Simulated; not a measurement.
Ti$_{27}$O$_{26}$F (charge +1): single-point calculation (part 1 of 4)

Ti$_{27}$O$_{26}$F (defect cell, 54 atoms in the cell, total charge +1), computed with DFT PBE, scalar-relativistic, plane waves, PAW, spin-polarised.

The structure derives from an entry of the Crystallography Open Database.

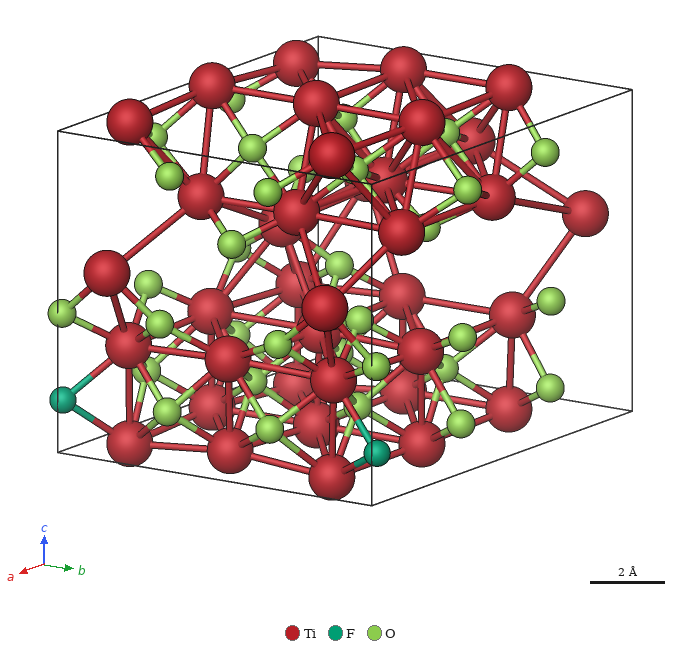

*The input geometry (ball-and-stick view of the cell of the calculation, seen at an oblique angle). An atom can appear more than once, as a periodic image.*

### Input file
```yaml
crystal:
  lattice:
    - [9.093, 0.0, 0.0]
    - [-4.5465, 7.874769, 0.0]
    - [0.0, 0.0, 9.7131]
  atoms:
    - { symbol: Ti, position: [0.2092736918, 0.1043280346, -0.0049080915], spin: 0.5 }
    - { symbol: Ti, position: [0.1902263722, 0.0965290651, 0.3002092401], spin: 0.5 }
    - { symbol: Ti, position: [0.3659003173, 0.1880084752, 0.5559347148] }
    - { symbol: Ti, position: [0.1859537754, 0.4258549689, 0.0217816271] }
    - { symbol: Ti, position: [0.1791208843, 0.4161172339, 0.3129815517] }
    - { symbol: Ti, position: [0.3528249276, 0.5036632073, 0.7399650343] }
    - { symbol: Ti, position: [0.1847419295, 0.7601287632, 0.0211723642] }
    - { symbol: Ti, position: [0.1787658123, 0.7663892136, 0.3130107188] }
    - { symbol: Ti, position: [0.3430006617, 0.8385221994, 0.7395386221] }
    - { symbol: Ti, position: [0.5188532323, 0.0928706182, 0.0147428047] }
    - { symbol: Ti, position: [0.5151942301, 0.0853762206, 0.3107876485] }
    - { symbol: Ti, position: [0.6686482479, 0.1818151572, 0.7288075056] }
    - { symbol: Ti, position: [0.519060227, 0.4245746184, 0.0146786316] }
    - { symbol: Ti, position: [0.5148107764, 0.4325787318, 0.3094407155] }
    - { symbol: Ti, position: [0.6718097714, 0.4888584564, 0.7316759122] }
    - { symbol: Ti, position: [0.5153250399, 0.7574606845, 0.0094297765] }
    - { symbol: Ti, position: [0.5296291435, 0.7652667593, 0.3030294128] }
    - { symbol: Ti, position: [0.7065305292, 0.8514314957, 0.7398141239] }
    - { symbol: Ti, position: [0.8434465637, 0.1002255524, -0.0016205937], spin: 0.5 }
    - { symbol: Ti, position: [0.8428207442, 0.0959736221, 0.3023609768], spin: 0.5 }
    - { symbol: Ti, position: [0.987729609, 0.1468502018, 0.5782940897] }
    - { symbol: Ti, position: [0.8469312, 0.4224385584, 0.0307242248] }
    - { symbol: Ti, position: [0.8687355732, 0.4339166793, 0.323764073] }
    - { symbol: Ti, position: [1.0347301978, 0.5190267678, 0.7709103972] }
    - { symbol: Ti, position: [0.8425672436, 0.7420836949, 4.0566e-06], spin: 0.5 }
    - { symbol: Ti, position: [0.8415316617, 0.7468571328, 0.3029469419], spin: 0.5 }
    - { symbol: Ti, position: [0.9839267958, 0.8370175246, 0.5825334086] }
    - { symbol: F, position: [-0.0443842587, -0.0198213781, 0.1469498101], spin: 0.5 }
    - { symbol: O, position: [-0.0425641364, -0.0210448619, 0.4168800677] }
    - { symbol: O, position: [0.1434139444, 0.0681768254, 0.6400978164] }
    - { symbol: O, position: [-0.0348968687, 0.3199308242, 0.1690911375] }
    - { symbol: O, position: [-0.0382210886, 0.2936011302, 0.436532118] }
    - { symbol: O, position: [-0.0388360485, 0.3243740875, 0.9017535984] }
    - { symbol: O, position: [-0.0353277799, 0.6459320904, 0.1688887888] }
    - { symbol: O, position: [-0.0370754778, 0.6702677315, 0.4363974584] }
    - { symbol: O, position: [-0.0425435799, 0.6340680081, 0.901643872] }
    - { symbol: O, position: [0.2967506245, -0.0153383401, 0.1565957011] }
    - { symbol: O, position: [0.2974099584, -0.0123296499, 0.4273435279] }
    - { symbol: O, position: [0.2984990005, -0.0298199505, 0.887621432] }
    - { symbol: O, position: [0.2996310872, 0.3151743782, 0.1569359745] }
    - { symbol: O, position: [0.2955891028, 0.3125092283, 0.4270141147] }
    - { symbol: O, position: [0.298492997, 0.3274107985, 0.8877725293] }
    - { symbol: O, position: [0.2994650235, 0.6499894914, 0.163261401] }
    - { symbol: O, position: [0.4782931781, 0.74074178, 0.669064665] }
    - { symbol: O, position: [0.288294191, 0.6449842246, 0.892619194] }
    - { symbol: O, position: [0.6358638855, -0.0182878799, 0.1444482609] }
    - { symbol: O, position: [0.62341362, -0.0233181553, 0.4086367706] }
    - { symbol: O, position: [0.6271107939, -0.0040453186, 0.8713347734] }
    - { symbol: O, position: [0.6270012022, 0.3124597852, 0.163865092] }
    - { symbol: O, position: [0.8321664886, 0.4149111234, 0.6668519641] }
    - { symbol: O, position: [0.6308108943, 0.3141148736, 0.8897991988] }
    - { symbol: O, position: [0.6352025859, 0.652704423, 0.1453901708] }
    - { symbol: O, position: [0.6235476296, 0.6491789863, 0.4089943515] }
    - { symbol: O, position: [0.6241185339, 0.6326461636, 0.8730238547] }
magnetization:
  spin_polarized: true
total_charge: 1
basis:
  ecutwfc: 420
  fft_grid_basis: typed
kpoints:
  mp_grid: { grid: [3, 3, 1] }
hamiltonian:
  xc: pbe
  pseudopotentials: { kind: paw }
scf:
  occupations: { method: gaussian, width: 0.05 }
output:
  forces: true
  stress: false
  eigenvalues: true
  bader: true
  write_density: true
  volumetric_format: npy
  populations: true
```

Machine: 8 threads of AMD EPYC (Zen 5), 32 GiB of memory available, shared host.

Launch command:
```bash
dft run input.yaml --threads 8 --pin off --max-ram 16384MiB --backend cpu --events-out ev --progress --plain --runs-dir out
```

### What the program printed
```
Engine: dft, x86_64-unknown-linux-gnu
Pseudopotentials: kind: paw
Pseudopotential: Ti, paw, valence charge 12, recommended cutoff 420 eV (normal), Ti.paw
Pseudopotential: F, paw, valence charge 7, recommended cutoff 420 eV (normal), F.paw
Pseudopotential: O, paw, valence charge 6, recommended cutoff 420 eV (normal), O.paw
Functional definition: PBE
  parameter kappa = 0.804
  parameter beta = 0.06672455060314922
  exchange = pbe_x(kappa = kappa, mu = beta*pi^2/3)
  correlation = pbe_c(beta = beta)
Crystal: 54 atoms, lattice volume = 695.509 Å³
Basis set: ecut = 420 eV, 13581 PW (Γ), exchange–correlation on 128×128×144 points (8 copies of the dense FFT grid, shifted against one another)
Bands: 299, of which v1, the nominal top of the filled ones, is band 243 counted from 1 (242 counted from 0)
Symmetry: 1 space group operations
Space group: P1 (ITA 1), of the structure as read, at distance tolerance 8.9e-5 Å
Magnetic group: BNS 1.1 (UNI 1), of the structure as read, at distance tolerance 8.9e-5 Å
k-points: 5 of 9 (time reversal used)
Non-local potential: Ti, projectors of the file, l = 0: 3, l = 1: 2, l = 2: 3, l = 3: 1
Non-local potential: F, projectors of the file, l = 0: 2, l = 1: 2, l = 2: 1
Non-local potential: O, projectors of the file, l = 0: 2, l = 1: 2, l = 2: 1
PAW form: soft (Blöchl's): semilocal exchange-correlation on the pseudo side does not see the compensation charge
PAW one-centre angular grid: Ti, 590 points (default); XC on 64 Gauss nodes
PAW one-centre angular grid: F, 110 points (default); XC on 64 Gauss nodes
PAW one-centre angular grid: O, 110 points (default); XC on 64 Gauss nodes
Initial density: superposition of atomic densities (chi_scale 0.1, normalization cell, long waves kept (reshape's long-wave potential 0.64 eV rms))
Starting moments: Σ|m| = 3.5 μB on 7 of 54 sites
Initial wavefunctions: pseudopotential atomic-orbital guess
Functional: x = pbe(κ = 0.804, μ = 0.2195149727645171), c = pbe(β = 0.06672455060314922)
```

Time and hardware: the run behind this (54 atoms in its input) took 3.3 min on 8 threads of AMD EPYC 9R45 (Zen 5). The machine was shared, so the time is rough. The program was a development build.
